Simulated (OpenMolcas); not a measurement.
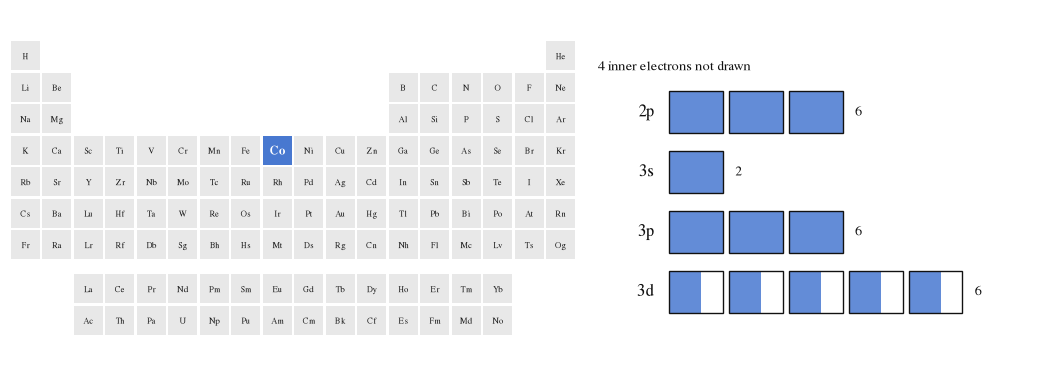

Left, the place of cobalt in the periodic table; right, the outer shells of the leading configuration of the lowest level: a box for each of the 2l + 1 orbitals, shaded by the share of the shell that is filled, with the electron count at the right.

# Multiconfigurational calculation for Co³⁺ (part 1 of 2)

Co³⁺, among 4 point charges of −2 e at 2.04 Å, tetrahedron (Td), whose field is part of the energies. Computed at this level: state-averaged CASSCF, active space 6 electrons in the shell 3d, basis ANO-RCC-VTZP, DKH2 scalar Hamiltonian, spin-orbit coupling by RASSI with atomic mean-field integrals (OpenMolcas).

**Input**
```
&GATEWAY
Coord
1

Co 0.0 0.0 0.0
Basis=ANO-RCC-VTZP
Group=NoSym
NoMove
AngMom=0.0 0.0 0.0
AMFI
XField
4 Angstrom 0
1.177795 1.177795 1.177795 -2.000000
1.177795 -1.177795 -1.177795 -2.000000
-1.177795 1.177795 -1.177795 -2.000000
-1.177795 -1.177795 1.177795 -2.000000
&SEWARD
&RASSCF
FileOrb=start.orb
Symmetry=1
Spin=5
nActEl=6 0 0
Inactive=9
Ras2=5
CIRoot=5 5 1
SDav=5
CIMx=300
Iter=120 100
PrWF=0.3
OrbListing=Nothing
MaxOrb=0
>>> COPY $Project.JobIph JOB001
&RASSCF
FileOrb=start.orb
Symmetry=1
Spin=3
nActEl=6 0 0
Inactive=9
Ras2=5
CIRoot=45 45 1
SDav=45
CIMx=300
Iter=120 100
PrWF=0.3
OrbListing=Nothing
MaxOrb=0
>>> COPY $Project.JobIph JOB002
&RASSCF
FileOrb=start.orb
Symmetry=1
Spin=1
nActEl=6 0 0
Inactive=9
Ras2=5
CIRoot=50 50 1
SDav=50
CIMx=300
Iter=120 100
PrWF=0.3
OrbListing=Nothing
MaxOrb=0
>>> COPY $Project.JobIph JOB003
&RASSI
NrOfJobIphs=3 5 45 50
1 2 3 4 5
1 2 3 4 5 6 7 8 9 10 11 12 13 14 15 16 17 18 19 20 21 22 23 24 25 26 27
28 29 30 31 32 33 34 35 36 37 38 39 40 41 42 43 44 45
1 2 3 4 5 6 7 8 9 10 11 12 13 14 15 16 17 18 19 20 21 22 23 24 25 26 27
28 29 30 31 32 33 34 35 36 37 38 39 40 41 42 43 44 45 46 47 48 49 50
IphNames
JOB001
JOB002
JOB003
EJob
SpinOrbit
DIPRint=1.0
SOCoupling=1000.0
Subsets=2
Property=9
'ANGMOM' 1 'ANGMOM' 2 'ANGMOM' 3 'MLTPL  1' 1 'MLTPL  1' 2 'MLTPL  1' 3
'AMFI' 1 'AMFI' 2 'AMFI' 3
SOProperty=3
'ANGMOM' 1 'ANGMOM' 2 'ANGMOM' 3
```

The file start.orb holds starting orbitals from an earlier step. A driver script formed the levels outside the program, from RASSI's spin-orbit matrix and the active-space energies, averaged over the components of each term or state.

Hardware: 1 CPU thread, shared host.

Run as:
```bash
OMP_NUM_THREADS=1 MOLCAS_MEM=1689 MOLCAS_PROJECT=a pymolcas a.inp > a.log  # once for each step of the input, in one work folder
```

**Output (extracts)**
```
--- SEWARD ---
Basis set label: CO.ANO-RCC...6S5P3D2F1G.

      Electronic valence basis set:
      ------------------
      Associated Effective Charge  27.000000 au
      Associated Actual Charge     27.000000 au
      Nuclear Model: Point charge

      Shell  nPrim  nBasis  Cartesian Spherical Contaminant
         s      21       6        X
         p      15       5        X
         d      10       3                 X
         f       6       2                 X
         g       4       1                 X
                  Relativistic Douglas-Kroll-Hess integrals:
                    - DKH order of Hamiltonian: 2
                    - DKH order of Properties : 0
                  Atomic mean-field integrals
--- RASSCF ---
Wave function specifications:
      -----------------------------

      Number of closed shell electrons          18
      Number of electrons in active shells       6
      Max number of holes in RAS1 space          0
      Max nr of electrons in RAS3 space          0
      Number of inactive orbitals                9
      Number of active orbitals                  5
      Number of secondary orbitals              45
      Spin quantum number                      2.0
      State symmetry                             1
Orbital specifications:
      -----------------------

      Symmetry species                           1
                                                 a
      Frozen orbitals                            0
      Inactive orbitals                          9
      Active orbitals                            5
      RAS1 orbitals                              0
      RAS2 orbitals                              5
      RAS3 orbitals                              0
      Secondary orbitals                        45
      Deleted orbitals                           0
      Number of basis functions                 59
      Number of CSFs                             5
      Number of root(s) required                 5
      Iter CI   SX   CI       RASSCF       Energy    max ROT     max BLB   max BLB  Level Ln srch  Step   QN
          iter iter root      energy       change     param      element    value   shift minimum  type update
 Nr of preliminary CI iterations:   1
      Total energies have been shifted. Add                -1000.00 au
        1   1   12    0  -395.73611667    0.00E+00  -1.67E-01*  11  28 1  4.82E-01*  0.00   0.00    SX    NO
        2   1   13    0  -396.01205196   -2.76E-01*  5.99E-02    9  23 1  3.58E-01*  0.28   0.00    SX    NO
        3   1   12    0  -396.05886740   -4.68E-02*  4.17E-02    9  23 1 -1.44E-01*  0.03   0.00    SX    NO
        4   1   12    0  -396.06815907   -9.29E-03* -2.71E-02    9  23 1  1.02E-01*  0.17   0.00    SX    NO
        5   1   12    0  -396.07304016   -4.88E-03*  1.01E-02    9  23 1 -6.42E-02*  0.08   0.62    QN   YES
        6   1    8    0  -396.07609201   -3.05E-03* -1.37E-04    7  21 1 -1.87E-03*  0.11   1.02    QN   YES
        7   1    7    0  -396.07609369   -1.68E-06*  2.67E-05    8  22 1 -9.15E-05   0.11   1.03    QN   YES
        8   1    5    0  -396.07609370   -1.22E-08* -7.30E-06   10  23 1 -1.06E-05   0.11   1.12    QN   YES
        9   1    4    0  -396.07609370   -5.20E-10   4.02E-07    9  23 1  2.98E-06   0.11   1.01    QN   YES
      Convergence after  9 iterations
       10   1    4    0  -396.07609370   -3.41E-12   4.02E-07    8  22 1  3.40E-07   0.11   1.01    QN   YES
      Natural orbitals and occupation numbers for root  1
      sym 1:   1.000000   1.000000   1.000000   1.000000   2.000000
      Natural orbitals and occupation numbers for root  2
      sym 1:   1.000000   1.000000   2.000000   1.000000   1.000000
      Natural orbitals and occupation numbers for root  3
      sym 1:   1.000000   2.000000   1.000000   1.000000   1.000000
::    RASSCF root number  1 Total energy:  -1396.07950757
::    RASSCF root number  2 Total energy:  -1396.07950757
::    RASSCF root number  3 Total energy:  -1396.07381779
::    RASSCF root number  4 Total energy:  -1396.07381779
::    RASSCF root number  5 Total energy:  -1396.07381779
--- RASSCF ---
Wave function specifications:
      -----------------------------

      Number of closed shell electrons          18
      Number of electrons in active shells       6
      Max number of holes in RAS1 space          0
      Max nr of electrons in RAS3 space          0
      Number of inactive orbitals                9
      Number of active orbitals                  5
      Number of secondary orbitals              45
      Spin quantum number                      1.0
      State symmetry                             1
Orbital specifications:
      -----------------------

      Symmetry species                           1
                                                 a
      Frozen orbitals                            0
      Inactive orbitals                          9
      Active orbitals                            5
      RAS1 orbitals                              0
      RAS2 orbitals                              5
      RAS3 orbitals                              0
      Secondary orbitals                        45
      Deleted orbitals                           0
      Number of basis functions                 59
      Number of CSFs                            45
      Number of root(s) required                45
      Iter CI   SX   CI       RASSCF       Energy    max ROT     max BLB   max BLB  Level Ln srch  Step   QN
          iter iter root      energy       change     param      element    value   shift minimum  type update
 Nr of preliminary CI iterations:   1
      Total energies have been shifted. Add                -1000.00 au
        1   1   11    0  -395.89713351    0.00E+00  -9.33E-03   13  30 1 -2.13E-02*  0.11   0.00    SX    NO
        2   1   11    0  -395.89774500   -6.11E-04* -4.15E-03    7  21 1 -2.04E-02*  0.09   0.00    SX    NO
        3   1   11    0  -395.89786708   -1.22E-04* -3.14E-03    7  21 1  1.04E-02*  0.10   0.00    SX    NO
        4   1   10    0  -395.89791993   -5.28E-05* -2.05E-03    7  21 1 -7.57E-03*  0.09   0.00    SX    NO
        5   1   10    0  -395.89794327   -2.33E-05* -8.25E-04    7  21 1  5.01E-03*  0.10   0.60    LS   YES
        6   1    6    0  -395.89796296   -1.97E-05*  1.04E-05    7  21 1 -4.64E-05   0.10   1.00    QN   YES
        7   1    5    0  -395.89796297   -3.50E-09   1.50E-06    7  21 1 -1.15E-05   0.10   1.19    QN   YES
      Convergence after  7 iterations
        8   1    5    0  -395.89796297   -1.08E-10   1.50E-06   13  22 1 -2.44E-07   0.10   1.19    QN   YES
      Natural orbitals and occupation numbers for root  1
      sym 1:   0.727257   1.017345   1.649991   1.016303   1.589105
      Natural orbitals and occupation numbers for root  2
      sym 1:   1.017137   1.017472   1.575767   0.726362   1.663262
      Natural orbitals and occupation numbers for root  3
      sym 1:   1.016416   0.727245   1.650181   1.017243   1.588914
::    RASSCF root number  1 Total energy:  -1395.96357087
::    RASSCF root number  2 Total energy:  -1395.96357087
::    RASSCF root number  3 Total energy:  -1395.96357087
::    RASSCF root number  4 Total energy:  -1395.96220648
::    RASSCF root number  5 Total energy:  -1395.96220648
::    RASSCF root number  6 Total energy:  -1395.95900948
::    RASSCF root number  7 Total energy:  -1395.95900948
::    RASSCF root number  8 Total energy:  -1395.95900948
::    RASSCF root number  9 Total energy:  -1395.95787920
::    RASSCF root number 10 Total energy:  -1395.95787920
::    RASSCF root number 11 Total energy:  -1395.95787920
::    RASSCF root number 12 Total energy:  -1395.94790795
::    RASSCF root number 13 Total energy:  -1395.94790795
::    RASSCF root number 14 Total energy:  -1395.94790795
::    RASSCF root number 15 Total energy:  -1395.94451387
::    RASSCF root number 16 Total energy:  -1395.94290257
::    RASSCF root number 17 Total energy:  -1395.94290257
::    RASSCF root number 18 Total energy:  -1395.94290257
::    RASSCF root number 19 Total energy:  -1395.93967357
::    RASSCF root number 20 Total energy:  -1395.93967357
::    RASSCF root number 21 Total energy:  -1395.93967357
::    RASSCF root number 22 Total energy:  -1395.93233410
::    RASSCF root number 23 Total energy:  -1395.93034872
::    RASSCF root number 24 Total energy:  -1395.93034872
::    RASSCF root number 25 Total energy:  -1395.93034872
::    RASSCF root number 26 Total energy:  -1395.92989654
::    RASSCF root number 27 Total energy:  -1395.92989654
::    RASSCF root number 28 Total energy:  -1395.92648432
::    RASSCF root number 29 Total energy:  -1395.92648432
::    RASSCF root number 30 Total energy:  -1395.92648432
--- RASSCF ---
Wave function specifications:
      -----------------------------

      Number of closed shell electrons          18
      Number of electrons in active shells       6
      Max number of holes in RAS1 space          0
      Max nr of electrons in RAS3 space          0
      Number of inactive orbitals                9
      Number of active orbitals                  5
      Number of secondary orbitals              45
      Spin quantum number                      0.0
      State symmetry                             1
Orbital specifications:
      -----------------------

      Symmetry species                           1
                                                 a
      Frozen orbitals                            0
      Inactive orbitals                          9
      Active orbitals                            5
      RAS1 orbitals                              0
      RAS2 orbitals                              5
      RAS3 orbitals                              0
      Secondary orbitals                        45
      Deleted orbitals                           0
      Number of basis functions                 59
      Number of CSFs                            50
      Number of root(s) required                50
      Iter CI   SX   CI       RASSCF       Energy    max ROT     max BLB   max BLB  Level Ln srch  Step   QN
          iter iter root      energy       change     param      element    value   shift minimum  type update
 Nr of preliminary CI iterations:   1
      Total energies have been shifted. Add                -1000.00 au
        1   1   11    0  -395.80931072    0.00E+00  -4.52E-03   10  27 1 -1.04E-02*  0.10   0.00    SX    NO
        2   1   10    0  -395.80945960   -1.49E-04* -2.02E-03    9  22 1 -9.05E-03*  0.09   0.00    SX    NO
        3   1   10    0  -395.80949059   -3.10E-05* -1.54E-03    9  22 1  4.72E-03*  0.09   0.00    SX    NO
        4   1   10    0  -395.80950426   -1.37E-05* -1.02E-03    9  22 1 -3.47E-03*  0.09   0.00    SX    NO
        5   1    9    0  -395.80951052   -6.27E-06* -4.15E-04    9  22 1  2.33E-03*  0.09   0.59    LS   YES
        6   1    5    0  -395.80951604   -5.52E-06*  4.05E-06    9  22 1 -2.14E-05   0.09   1.00    QN   YES
        7   1    4    0  -395.80951604   -6.85E-10   6.53E-07    9  22 1 -4.51E-06   0.09   1.21    QN   YES
      Convergence after  7 iterations
        8   1    4    0  -395.80951604   -2.25E-11   6.53E-07   10  26 1 -9.59E-08   0.09   1.21    QN   YES
      Natural orbitals and occupation numbers for root  1
      sym 1:   1.544964   0.699275   1.006587   1.027384   1.721789
      Natural orbitals and occupation numbers for root  2
      sym 1:   1.721789   1.122889   0.815577   0.794781   1.544964
      Natural orbitals and occupation numbers for root  3
      sym 1:   1.333166   0.745183   0.922866   1.075786   1.922998
::    RASSCF root number  1 Total energy:  -1395.90610487
::    RASSCF root number  2 Total energy:  -1395.90610487
::    RASSCF root number  3 Total energy:  -1395.90568431
::    RASSCF root number  4 Total energy:  -1395.90568431
::    RASSCF root number  5 Total energy:  -1395.90568431
::    RASSCF root number  6 Total energy:  -1395.90415247
::    RASSCF root number  7 Total energy:  -1395.90082694
::    RASSCF root number  8 Total energy:  -1395.90082694
::    RASSCF root number  9 Total energy:  -1395.90082694
::    RASSCF root number 10 Total energy:  -1395.90064573
::    RASSCF root number 11 Total energy:  -1395.90064573
::    RASSCF root number 12 Total energy:  -1395.90064573
::    RASSCF root number 13 Total energy:  -1395.90061503
::    RASSCF root number 14 Total energy:  -1395.89593649
::    RASSCF root number 15 Total energy:  -1395.89593649
::    RASSCF root number 16 Total energy:  -1395.89593649
::    RASSCF root number 17 Total energy:  -1395.89184322
::    RASSCF root number 18 Total energy:  -1395.89184322
::    RASSCF root number 19 Total energy:  -1395.88930895
::    RASSCF root number 20 Total energy:  -1395.88930895
::    RASSCF root number 21 Total energy:  -1395.88930895
::    RASSCF root number 22 Total energy:  -1395.88709361
::    RASSCF root number 23 Total energy:  -1395.86165949
::    RASSCF root number 24 Total energy:  -1395.85035354
::    RASSCF root number 25 Total energy:  -1395.85035354
::    RASSCF root number 26 Total energy:  -1395.84502796
::    RASSCF root number 27 Total energy:  -1395.84502796
::    RASSCF root number 28 Total energy:  -1395.84502796
::    RASSCF root number 29 Total energy:  -1395.81129105
::    RASSCF root number 30 Total energy:  -1395.81129105
```

(Continued in part 2.) Outcome of the run: converged.

Time and hardware: the OpenMolcas run behind this took 33 s of wall time on one thread (processor not recorded).
